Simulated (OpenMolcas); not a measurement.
Run report: Cu²⁺, multiconfigurational calculation

System: Cu²⁺, among 6 point charges of −1 e at 2.13 Å, trigonal antiprism (D3d), axial distortion 1.09, whose field is part of the energies.
Method: state-averaged SS-CASPT2, IPEA shift 0.25, imaginary shift 0.1 hartree, closed shells 3s 3p correlated, active space 9 electrons in the shell 3d, basis ANO-RCC-VDZP, DKH2 scalar Hamiltonian, spin-orbit coupling by RASSI with atomic mean-field integrals (OpenMolcas).

## Summary

- outcome: converged
- energy of the lowest spin-free term: −1655.71829 hartree
- energy of the lowest spin-orbit level: −1655.72153 hartree
- CASPT2 correlation energy: −0.5253 hartree
- largest spread among components of a term: 27.7 cm⁻¹
- lowest reference weight: 0.932
- hardware: 1 thread of Arm Neoverse V2, 24 GiB of memory available, shared host

## Notes

Limits: point charges lack covalency, field too small at true ligand charges.

## Input
```
&GATEWAY
Coord
1

Cu 0.0 0.0 0.0
Basis=ANO-RCC-VDZP
Group=XYZ
NoMove
AngMom=0.0 0.0 0.0
AMFI
XField
3 Angstrom 0
0.000000 1.838316 1.075869 -1.000000
1.592028 -0.919158 1.075869 -1.000000
1.592028 0.919158 -1.075869 -1.000000
&SEWARD
&RASSCF
FileOrb=start.orb
Symmetry=1
Spin=2
nActEl=9 0 0
Inactive=3 6
Ras2=5 0
CIRoot=5 5 1
SDav=5
CIMx=300
Iter=120 100
PrWF=0.3
OrbListing=Nothing
MaxOrb=0
>>> COPY $Project.JobIph JOB001
&RASSI
NrOfJobIphs=1 5
1 2 3 4 5
IphNames
JOB001
EJob
SpinOrbit
DIPRint=1.0
SOCoupling=1000.0
Subsets=2
Property=9
'ANGMOM' 1 'ANGMOM' 2 'ANGMOM' 3 'MLTPL  1' 1 'MLTPL  1' 2 'MLTPL  1' 3
'AMFI' 1 'AMFI' 2 'AMFI' 3
SOProperty=3
'ANGMOM' 1 'ANGMOM' 2 'ANGMOM' 3
>>> COPY JOB001 $Project.JobIph
&CASPT2
Multistate=5 1 2 3 4 5
NoMult
Frozen=2 3
IPEA=0.25
Imaginary=0.1
MaxIter=60
WThr=0.0 0.3 0.05
PrWF=0.5
NoMix
```

The file start.orb holds starting orbitals from an earlier step. A driver script formed the levels outside the program, from RASSI's spin-orbit matrix and the CASPT2 energies (for multi-state variants, the effective Hamiltonian), averaged over the components of each term or state. The log and the time are those of the CASPT2 step.

Run as:
```bash
OMP_NUM_THREADS=1 MOLCAS_MEM=1689 MOLCAS_PROJECT=a pymolcas a.inp > a.log  # once for each step of the input, in one work folder
```

## The program's output (extracts)
```
--- CASPT2 ---
Orbital specifications:
      -----------------------

      Symmetry species                           1   2
                                                ag  au
      Frozen orbitals                            2   3
      Inactive orbitals                          1   3
      Active orbitals                            5   0
      Secondary orbitals                         7  13
      Deleted orbitals                           0   0
      Number of basis functions                 15  19
Type of calculation                        SS-CASPT2
      Fock operator                              state-specific
      IPEA shift                                 0.25
      Real shift                                 0.00
      Imaginary shift                            0.10
      The input orbitals will be transformed to quasi-canonical
Reference energy:       -1655.1929850470
      E2 (Non-variational):      -0.5251250563
      Shift correction:          -0.0001202980
      E2 (Variational):          -0.5252453543
      Total energy:           -1655.7182304013
      Residual norm:              0.0000004248
      Reference weight:           0.93220
      Contributions to the CASPT2 correlation energy
      Active & Virtual Only:         -0.3010819754
      One Inactive Excited:          -0.1746195985
      Two Inactive Excited:          -0.0494234824
Reference energy:       -1655.1929850383
      E2 (Non-variational):      -0.5252513584
      Shift correction:          -0.0001204022
      E2 (Variational):          -0.5253717606
      Total energy:           -1655.7183567989
      Residual norm:              0.0000003888
      Reference weight:           0.93217
      Contributions to the CASPT2 correlation energy
      Active & Virtual Only:         -0.3010956013
      One Inactive Excited:          -0.1747209408
      Two Inactive Excited:          -0.0494348163
::    CASPT2 Root  1     Total energy:  -1655.71823040
::    CASPT2 Root  2     Total energy:  -1655.71835680
::    CASPT2 Root  3     Total energy:  -1655.70999820
::    CASPT2 Root  4     Total energy:  -1655.70987338
::    CASPT2 Root  5     Total energy:  -1655.70548703
```

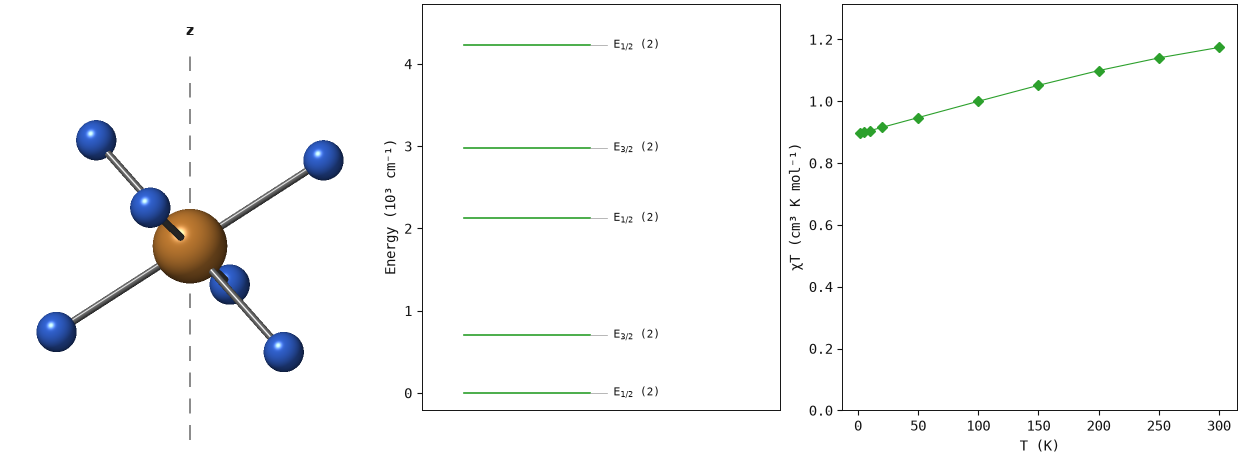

Cu²⁺ (3d⁹) among 6 point charges of −1 e at 2.13 Å, arranged as: trigonal antiprism (D3d), axial distortion 1.09, with its levels and susceptibility. Labels give the representation in O, Td, D4 or D3 as the site allows (double group for half-integer spin) where it could be assigned and, in brackets, the degeneracy; spin-free states, where drawn, share the zero of the spin-orbit levels. Powder susceptibility by Van Vleck's formula. The ground level is E₁/₂, a Kramers doublet, 100 % from states of spin multiplicity 2. Its principal g values are 0.16, 0.16 and 5.34, easy-axis. The next level lies at 702 cm⁻¹ (E₃/₂). χT is 0.896 cm³ K mol⁻¹ at 2 K and 1.17 at 300 K, an effective moment of 3.06 μB.

Timing: the OpenMolcas run behind this took 0.41 s of wall time on one thread of Arm Neoverse V2. The machine was shared with other jobs, which can slow a run.
